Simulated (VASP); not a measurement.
# Mesh, vacuum, cutoff and functional for a few sheets of MgI2, part 4 of 5

How far does the level below the vacuum of a few sheets of MgI2 depend on the numerical settings, and how far on the functional?

VASP 6.6.1, plane waves and PAW; the level of theory is named at each step.

So far, highest filled level below the vacuum (eV): step 2 (the base run) 6.30; step 3 (another mesh, mesh points along a 3, k-mesh 3×3×1) 6.27; step 11 (a lower cutoff, ENCUT 210) 6.30; step 12 (a lower cutoff, ENCUT 280) 6.30; step 13 (another smearing width, SIGMA 0.02) 6.30.

### Step 15. Another level, functional LDA, disp none

This step: LDA; plane waves and PAW (I, Mg) (VASP 6.6.1).

Beside the numerical settings stands the choice of exchange and correlation.

File INCAR:

```
SYSTEM = MgI2
PREC = Normal
ENCUT = 350
EDIFF = 1E-06
NELM = 120
ISMEAR = 0
SIGMA = 0.05
LREAL = .FALSE.
ALGO = Normal
GGA = CA
NBANDS = 22
LORBIT = 11
LWAVE = .FALSE.
LCHARG = .FALSE.
KPAR = 4
LASPH = .TRUE.
IDIPOL = 3
LDIPOL = .TRUE.
DIPOL = 0.5 0.5 0.5
LVHAR = .TRUE.
LVACPOTAV = .TRUE.
```

File POSCAR:

```
MgI2
1.0
    4.1400000000      0.0000000000      0.0000000000
   -2.0700000000      3.5853451720      0.0000000000
    0.0000000000      0.0000000000     25.3200000000
I Mg
4 2
Direct
    0.3333333330      0.6666666670      0.7037914690
    0.6666666670      0.3333333330      0.5679304900
    0.3333333330      0.6666666670      0.4320695100
    0.6666666670      0.3333333330      0.2962085310
    0.0000000000      0.0000000000      0.6358609790
    0.0000000000      0.0000000000      0.3641390210
```

File KPOINTS:

```
Automatic mesh
0
Gamma
9 9 1
0 0 0
```

Potentials, in the order of the species: I and Mg (PBE family, release 64).

Command:

```console
$ mpirun -np 4 vasp_std
```

What it wrote:

```text
[banner, memory and clock lines left out]
running    4 mpi-ranks, on    1 nodes
 distrk:  each k-point on    1 cores,    4 groups
 distr:  one band on    1 cores,    1 groups

 POSCAR found type information on POSCAR I Mg
 POSCAR found :  2 types and       6 ions
|                                                                             |
|               ----> ADVICE to this user running VASP <----                  |
|                                                                             |
|     You enforced a specific xc type in the INCAR file but a different       |
|     [... a line on the potential file left out ...]
|     I HOPE YOU KNOW WHAT YOU ARE DOING!                                     |
|                                                                             |

 LDA part: xc-table for (Slater(with rela. corr.)+CA(PZ))
 , standard interpolation
 POSCAR, INCAR and KPOINTS ok, starting setup
 FFT: planning ... GRIDC
 FFT: planning ... GRID_SOFT
 FFT: planning ... GRID
 WAVECAR not read
 entering main loop
       N       E                     dE             d eps       ncg     rms          rms(c)
DAV:   1     0.184904511037E+03    0.18490E+03   -0.83598E+03   528   0.781E+02
DAV:   2     0.555133783405E+01   -0.17935E+03   -0.17229E+03   776   0.156E+02
DAV:   3    -0.173021382401E+02   -0.22853E+02   -0.22734E+02   672   0.622E+01
DAV:   4    -0.183026961882E+02   -0.10006E+01   -0.99973E+00   756   0.159E+01
DAV:   5    -0.183178619761E+02   -0.15166E-01   -0.15164E-01   662   0.240E+00    0.522E+00
DAV:   6    -0.180286223360E+02    0.28924E+00   -0.34626E-01   624   0.234E+00    0.348E+00
DAV:   7    -0.179660271066E+02    0.62595E-01   -0.36776E-01   588   0.236E+00    0.713E-01
DAV:   8    -0.179538514413E+02    0.12176E-01   -0.52585E-02   618   0.976E-01    0.441E-01
DAV:   9    -0.179537772066E+02    0.74235E-04   -0.42947E-03   642   0.325E-01    0.270E-01
DAV:  10    -0.179536440132E+02    0.13319E-03   -0.37084E-04   642   0.108E-01    0.841E-02
DAV:  11    -0.179536606141E+02   -0.16601E-04   -0.62051E-05   618   0.333E-02    0.324E-02
DAV:  12    -0.179536799367E+02   -0.19323E-04   -0.53347E-06   624   0.119E-02    0.336E-02
DAV:  13    -0.179536929499E+02   -0.13013E-04   -0.23353E-06   500   0.673E-03    0.213E-03
DAV:  14    -0.179537175826E+02   -0.24633E-04   -0.48921E-06   582   0.903E-03    0.263E-02
DAV:  15    -0.179537229729E+02   -0.53903E-05   -0.10182E-06   456   0.441E-03    0.946E-03
DAV:  16    -0.179537319867E+02   -0.90138E-05   -0.13203E-06   438   0.445E-03    0.660E-03
DAV:  17    -0.179537398976E+02   -0.79109E-05   -0.39596E-07   428   0.236E-03    0.438E-03
DAV:  18    -0.179537422966E+02   -0.23989E-05   -0.96666E-08   444   0.125E-03    0.515E-04
DAV:  19    -0.179537448690E+02   -0.25725E-05   -0.27478E-08   396   0.671E-04    0.173E-03
DAV:  20    -0.179537481002E+02   -0.32311E-05   -0.58233E-08   390   0.743E-04    0.107E-03
DAV:  21    -0.179537484999E+02   -0.39969E-06   -0.15175E-08   384   0.468E-04
 [... a notice as in an earlier step ...]

   1 F= -.17953748E+02 E0= -.17953748E+02  d E =-.148991E-10
```

Elapsed: 12 s, on 4 MPI ranks of Intel Xeon 6975P-C (Granite Rapids), shared host; peak memory 0.8 GiB.

From OUTCAR (step 15):

```text
   NELECT =      32.0000    total number of electrons

 E-fermi :  -1.6113

 k-point     1 :       0.0000    0.0000    0.0000
  band No.  band energies     occupation
    ...
     12      -2.0690      2.00000
     13      -1.8808      2.00000
     14      -1.8808      2.00000
     15      -1.8216      2.00000
     16      -1.8216      2.00000
     17       1.7747      0.00000
     18       2.3246      0.00000
     19       2.9051      0.00000
     20       2.9198      0.00000
     21       4.2296      0.00000
    ...

  Total       -2.2805882     -2.2805882     -2.8673549     -0.0000000      0.0000000      0.0000000
  in kB       -9.7221526     -9.7221527    -12.2235405     -0.0000000      0.0000000      0.0000000
  external PRESSURE =     -10.5559486 kB  Pullay stress =       0.0000000 kB

 POSITION                                       TOTAL-FORCE (eV/Angst)
 -----------------------------------------------------------------------------------
     -0.00000      2.39023     17.82000         0.000000     -0.000000     -0.401499
      2.07000      1.19512     14.38000         0.000000      0.000000      0.359184
     -0.00000      2.39023     10.94000        -0.000000     -0.000000     -0.359184
      2.07000      1.19512      7.50000        -0.000000      0.000000      0.401499
      0.00000      0.00000     16.10000        -0.000000      0.000000      0.009149
      0.00000      0.00000      9.22000        -0.000000     -0.000000     -0.009149
 -----------------------------------------------------------------------------------
    total drift:                                0.000000     -0.000000      0.000000

  FREE ENERGIE OF THE ION-ELECTRON SYSTEM (eV)
  ---------------------------------------------------
  free  energy   TOTEN  =       -17.9537484999 eV

  energy  without entropy=      -17.9537484998  energy(sigma->0) =      -17.95374850

 vacuum level on the upper side and lower side of the slab         4.681         4.681

[... 9 parts as in an earlier step ...]

[... 9 further parts left out ...]
```

The PAW data sets were made with PBE, though LDA sets exist; this is a small mismatch.

This step gave:

| Quantity | Value |
| --- | --- |
| free energy (TOTEN) | -17.95 eV |
| Fermi energy | -1.611 eV |
| vacuum levels | 4.681, 4.681 eV |
| ionisation potentials of the upper and lower face | 6.503, 6.503 eV |
| electron affinities of the upper and lower face | 3.121, 3.121 eV |
| highest filled level below the vacuum | 6.503 eV |
| gap on the k-mesh | 3.381 eV |
| least direct gap on the k-mesh | 3.596 eV |

Force by atom:

| atom | x (eV/Å) | y (eV/Å) | z (eV/Å) | size |
| --- | --- | --- | --- | --- |
| I1 | 0.000 | 0.000 | -0.401 | 0.401 |
| I2 | 0.000 | 0.000 | 0.359 | 0.359 |
| I3 | 0.000 | 0.000 | -0.359 | 0.359 |
| I4 | 0.000 | 0.000 | 0.401 | 0.401 |
| Mg5 | 0.000 | 0.000 | 0.009 | 0.009 |
| Mg6 | 0.000 | 0.000 | -0.009 | 0.009 |

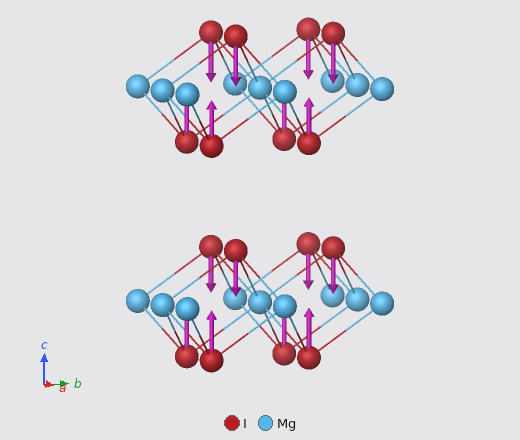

Force as arrows, the longest 0.401 eV/Å. 2×2×1 cells are drawn. Some periodic images of atoms are drawn too.

Against the base run its depth below the vacuum changes by +0.20 eV.

### Step 16. Another level, functional PBEsol, disp none

This step: PBEsol; plane waves and PAW (I, Mg) (VASP 6.6.1).

INCAR: that of step 15 with these lines changed.

```diff
@@ -9,3 +9,3 @@
 ALGO = Normal
-GGA = CA
+GGA = PS
 NBANDS = 22
```

POSCAR is that of step 15.

KPOINTS is that of step 15.

Command:

```console
$ mpirun -np 4 vasp_std
```

What it wrote:

```text
[banner, memory and clock lines left out]
running    4 mpi-ranks, on    1 nodes
[...]
[... a notice as in an earlier step ...]

 LDA part: xc-table for (Slater+PW92), standard interpolation
 POSCAR, INCAR and KPOINTS ok, starting setup
[...]
entering main loop
       N       E                     dE             d eps       ncg     rms          rms(c)
DAV:   1     0.185983844384E+03    0.18598E+03   -0.83571E+03   528   0.781E+02
DAV:   2     0.658351243994E+01   -0.17940E+03   -0.17239E+03   782   0.156E+02
DAV:   3    -0.161379860014E+02   -0.22721E+02   -0.22604E+02   672   0.620E+01
DAV:   4    -0.171175737267E+02   -0.97959E+00   -0.97880E+00   744   0.158E+01
[...]
DAV:  20    -0.167895591657E+02   -0.34561E-05   -0.54155E-08   420   0.784E-04    0.540E-04
DAV:  21    -0.167895606963E+02   -0.15306E-05   -0.25591E-08   372   0.580E-04    0.368E-04
DAV:  22    -0.167895616365E+02   -0.94017E-06   -0.14403E-08   390   0.407E-04
 [... a notice as in an earlier step ...]

   1 F= -.16789562E+02 E0= -.16789562E+02  d E =-.230118E-12
```

Wall time 14 s (4 MPI ranks); peak memory 0.94 GiB.

From OUTCAR (step 16):

```text
  Total       -0.9532934     -0.9532934     -1.6651021     -0.0000000     -0.0000000      0.0000000
  in kB       -4.0638920     -4.0638920     -7.0983341     -0.0000000     -0.0000000      0.0000000
  external PRESSURE =      -5.0753727 kB  Pullay stress =       0.0000000 kB

 POSITION                                       TOTAL-FORCE (eV/Angst)
 -----------------------------------------------------------------------------------
     -0.00000      2.39023     17.82000        -0.000000      0.000000     -0.266646
      2.07000      1.19512     14.38000        -0.000000     -0.000000      0.299426
     -0.00000      2.39023     10.94000        -0.000000      0.000000     -0.299426
      2.07000      1.19512      7.50000         0.000000     -0.000000      0.266646
      0.00000      0.00000     16.10000         0.000000      0.000000      0.010857
      0.00000      0.00000      9.22000         0.000000     -0.000000     -0.010857
 -----------------------------------------------------------------------------------
    total drift:                                0.000000     -0.000000      0.000000

  FREE ENERGIE OF THE ION-ELECTRON SYSTEM (eV)
  ---------------------------------------------------
  free  energy   TOTEN  =       -16.7895616365 eV

  energy  without entropy=      -16.7895616365  energy(sigma->0) =      -16.78956164

[... 2 parts as in an earlier step ...]

[... 1 further part left out ...]
[key lines of the parts left out:]
E-fermi :  -1.4359
```

The PAW data sets were made with PBE, which is usual practice but a small mismatch for other functionals.

Against the base run its depth below the vacuum changes by +0.03 eV.

### Step 17. Another level, functional RPBE, disp none

This step: RPBE; plane waves and PAW (I, Mg) (VASP 6.6.1).

INCAR: that of step 16 with these lines changed.

```diff
@@ -9,3 +9,3 @@
 ALGO = Normal
-GGA = PS
+GGA = RP
 NBANDS = 22
```

POSCAR is that of step 16.

KPOINTS is that of step 16.

Command:

```console
$ mpirun -np 4 vasp_std
```

What it wrote:

```text
[... set-up lines as in an earlier step ...]
 entering main loop
       N       E                     dE             d eps       ncg     rms          rms(c)
DAV:   1     0.188228377378E+03    0.18823E+03   -0.83480E+03   528   0.781E+02
DAV:   2     0.908655627197E+01   -0.17914E+03   -0.17207E+03   790   0.155E+02
DAV:   3    -0.133992584466E+02   -0.22486E+02   -0.22376E+02   672   0.616E+01
DAV:   4    -0.143218324584E+02   -0.92257E+00   -0.92176E+00   762   0.154E+01
[...]
DAV:  19    -0.140335798840E+02   -0.21243E-05   -0.42639E-08   414   0.998E-04    0.337E-03
DAV:  20    -0.140335828937E+02   -0.30097E-05   -0.64532E-08   408   0.131E-03    0.644E-04
DAV:  21    -0.140335836168E+02   -0.72313E-06   -0.22032E-08   390   0.663E-04
 [... a notice as in an earlier step ...]

   1 F= -.14033584E+02 E0= -.14033584E+02  d E =-.124864E-11
```

Run time: 14 s. Hardware: 4 MPI ranks; peak memory 0.94 GiB; 53 s of CPU time.

OUTCAR, selected parts (step 17):

```text
  Total        2.5454840      2.5454840      1.0470475     -0.0000000     -0.0000000      0.0000000
  in kB       10.8514040     10.8514040      4.4635659     -0.0000000     -0.0000000      0.0000000
  external PRESSURE =       8.7221246 kB  Pullay stress =       0.0000000 kB

 POSITION                                       TOTAL-FORCE (eV/Angst)
 -----------------------------------------------------------------------------------
     -0.00000      2.39023     17.82000         0.000000     -0.000000      0.012310
      2.07000      1.19512     14.38000         0.000000      0.000000      0.231143
     -0.00000      2.39023     10.94000         0.000000      0.000000     -0.231143
      2.07000      1.19512      7.50000        -0.000000      0.000000     -0.012310
      0.00000      0.00000     16.10000        -0.000000     -0.000000      0.020668
      0.00000      0.00000      9.22000        -0.000000      0.000000     -0.020668
 -----------------------------------------------------------------------------------
    total drift:                                0.000000     -0.000000      0.000000

  FREE ENERGIE OF THE ION-ELECTRON SYSTEM (eV)
  ---------------------------------------------------
  free  energy   TOTEN  =       -14.0335836168 eV

  energy  without entropy=      -14.0335836168  energy(sigma->0) =      -14.03358362

[... 2 parts as in an earlier step ...]

[... 1 further part left out ...]
[key lines of the parts left out:]
E-fermi :  -1.3137
```

Against the base run its depth below the vacuum changes by -0.06 eV.

### Step 18. Another level, functional optB88-vdW, disp nonlocal

This step: optB88-vdW; plane waves and PAW (I, Mg) (VASP 6.6.1).

INCAR: that of step 17 with these lines changed.

```diff
@@ -9,3 +9,8 @@
 ALGO = Normal
-GGA = RP
+GGA = BO
+AGGAC = 0
+LUSE_VDW = .TRUE.
+PARAM1 = 0.1833333333
+PARAM2 = 0.22
+LASPH = .TRUE.
 NBANDS = 22
@@ -15,3 +20,2 @@
 KPAR = 4
-LASPH = .TRUE.
 IDIPOL = 3
```

POSCAR is that of step 17.

KPOINTS is that of step 17.

Command:

```console
$ mpirun -np 4 vasp_std
```

What it wrote:

```text
[banner, memory and clock lines left out]
running    4 mpi-ranks, on    1 nodes
[...]
|                                                                             |
|               ----> ADVICE to this user running VASP <----                  |
|                                                                             |
|     You have switched on vdW-DFT.                                           |
|     This routine was written and supplied by Jiri Klimes. We recommend      |
|     that you carefully read and cite the following publications:            |
|       J. Klimes, D.R. Bowler, A. Michelides                                 |
|          J. Phys.: Cond Matt. 22 022201 (2010)                              |
|       J. Klimes, D.R. Bowler, A. Michelides                                 |
|          Phys. Rev. B. 83, 195131 (2011)                                    |
|     and references therein.                                                 |
|                                                                             |

 [... a notice as in an earlier step ...]

 LDA part: xc-table for (Slater+PW92), standard interpolation
 POSCAR, INCAR and KPOINTS ok, starting setup
[...]
entering main loop
       N       E                     dE             d eps       ncg     rms          rms(c)
DAV:   1     0.196565478928E+03    0.19657E+03   -0.83174E+03   528   0.780E+02
DAV:   2     0.188398861211E+02   -0.17773E+03   -0.17047E+03   798   0.153E+02
DAV:   3    -0.413090686292E+01   -0.22971E+02   -0.22854E+02   672   0.621E+01
DAV:   4    -0.505070806171E+01   -0.91980E+00   -0.91901E+00   742   0.153E+01
[...]
DAV:  15    -0.472256018873E+01   -0.14580E-05   -0.51108E-07   456   0.356E-03    0.441E-03
DAV:  16    -0.472256129630E+01   -0.11076E-05   -0.14226E-07   414   0.182E-03    0.619E-04
DAV:  17    -0.472256227631E+01   -0.98001E-06   -0.31761E-07   368   0.275E-03
 [... a notice as in an earlier step ...]

   1 F= -.47225623E+01 E0= -.47225623E+01  d E =-.188790E-15
```

Elapsed: 74 s, on 4 MPI ranks; peak memory 2 GiB; 4.8 min of CPU time.

Parts of OUTCAR (step 18):

```text
  Total        0.1697334      0.1697334     -0.9416852     -0.0000000      0.0000000      0.0000000
  in kB        0.7235740      0.7235740     -4.0144063     -0.0000000      0.0000000      0.0000000
  external PRESSURE =      -0.8557527 kB  Pullay stress =       0.0000000 kB

 POSITION                                       TOTAL-FORCE (eV/Angst)
 -----------------------------------------------------------------------------------
     -0.00000      2.39023     17.82000         0.000000     -0.000000     -0.149149
      2.07000      1.19512     14.38000        -0.000000     -0.000000      0.179270
     -0.00000      2.39023     10.94000         0.000000      0.000000     -0.179270
      2.07000      1.19512      7.50000         0.000000      0.000000      0.149149
      0.00000      0.00000     16.10000        -0.000000      0.000000      0.006966
      0.00000      0.00000      9.22000         0.000000     -0.000000     -0.006966
 -----------------------------------------------------------------------------------
    total drift:                                0.000000      0.000000     -0.000000

  FREE ENERGIE OF THE ION-ELECTRON SYSTEM (eV)
  ---------------------------------------------------
  free  energy   TOTEN  =        -4.7225622763 eV

  energy  without entropy=       -4.7225622763  energy(sigma->0) =       -4.72256228

[... 2 parts as in an earlier step ...]

[... 1 further part left out ...]
[key lines of the parts left out:]
E-fermi :  -1.5082
```

Against the base run its depth below the vacuum changes by +0.22 eV.

### Step 19. Another level, functional r2SCAN, disp none

This step: r2SCAN; plane waves and PAW (I, Mg) (VASP 6.6.1).

INCAR: that of step 18 with these lines changed.

```diff
@@ -9,7 +9,3 @@
 ALGO = Normal
-GGA = BO
-AGGAC = 0
-LUSE_VDW = .TRUE.
-PARAM1 = 0.1833333333
-PARAM2 = 0.22
+METAGGA = R2SCAN
 LASPH = .TRUE.
```

POSCAR is that of step 18.

KPOINTS is that of step 18.

Command:

```console
$ mpirun -np 4 vasp_std
```

What it wrote:

```text
[banner, memory and clock lines left out]
running    4 mpi-ranks, on    1 nodes
[...]
[... a notice as in an earlier step ...]

 LDA part: xc-table for (None), standard interpolation
 POSCAR, INCAR and KPOINTS ok, starting setup
[...]
entering main loop
       N       E                     dE             d eps       ncg     rms          rms(c)
DAV:   1     0.872284333049E+02    0.87228E+02   -0.85043E+03   528   0.791E+02
DAV:   2    -0.953989028822E+02   -0.18263E+03   -0.17517E+03   768   0.158E+02
DAV:   3    -0.117919530516E+03   -0.22521E+02   -0.22413E+02   672   0.624E+01
DAV:   4    -0.118767562971E+03   -0.84803E+00   -0.84744E+00   742   0.149E+01
[...]
DAV:  19    -0.113785092205E+03   -0.38893E-05   -0.26817E-07   408   0.447E-03    0.135E-03
DAV:  20    -0.113785094033E+03   -0.18282E-05   -0.12703E-07   414   0.286E-03    0.883E-04
DAV:  21    -0.113785094361E+03   -0.32759E-06   -0.39364E-08   378   0.178E-03
 [... a notice as in an earlier step ...]

   1 F= -.11378509E+03 E0= -.11378509E+03  d E =-.745029E-13
```

Elapsed: 38 s, on 4 MPI ranks; peak memory 0.99 GiB.

Parts of OUTCAR (step 19):

```text
  Total        0.2816805      0.2816805     -1.0885935      0.0000000      0.0000000      0.0000000
  in kB        1.2008044      1.2008044     -4.6406765      0.0000000      0.0000000      0.0000000
  external PRESSURE =      -0.7463559 kB  Pullay stress =       0.0000000 kB

 POSITION                                       TOTAL-FORCE (eV/Angst)
 -----------------------------------------------------------------------------------
     -0.00000      2.39023     17.82000        -0.000000      0.000000     -0.216227
      2.07000      1.19512     14.38000        -0.000000     -0.000000      0.317632
     -0.00000      2.39023     10.94000        -0.000000      0.000000     -0.317632
      2.07000      1.19512      7.50000        -0.000000      0.000000      0.216227
      0.00000      0.00000     16.10000        -0.000000     -0.000000      0.013293
      0.00000      0.00000      9.22000         0.000000      0.000000     -0.013293
 -----------------------------------------------------------------------------------
    total drift:                                0.000000     -0.000000      0.000000

  FREE ENERGIE OF THE ION-ELECTRON SYSTEM (eV)
  ---------------------------------------------------
  free  energy   TOTEN  =      -113.7850943608 eV

  energy  without entropy=     -113.7850943608  energy(sigma->0) =     -113.78509436

[... 2 parts as in an earlier step ...]

[... 1 further part left out ...]
[key lines of the parts left out:]
E-fermi :  -1.6786
```

Against the base run its depth below the vacuum changes by +0.33 eV.

[end of part 4 of 5]

[Lines on the potential files, build, host, timing and source positions are cut from VASP's logs without a mark.]

[Logs are printed without paths, hosts, clocks, repeated set-up lines and the standing remarks that a program may print on its own settings, such as how far it seeks lower states.]

[Hosts, paths, dates, database ids (printed as entryN), source tags and the programs' standing remarks are cut or masked in the printed files.]

[Runs that stopped without an error message from VASP are left out.]

[In band tables of VASP the shares of atoms and orbitals are scaled to a sum of 1 inside the atoms' spheres.]
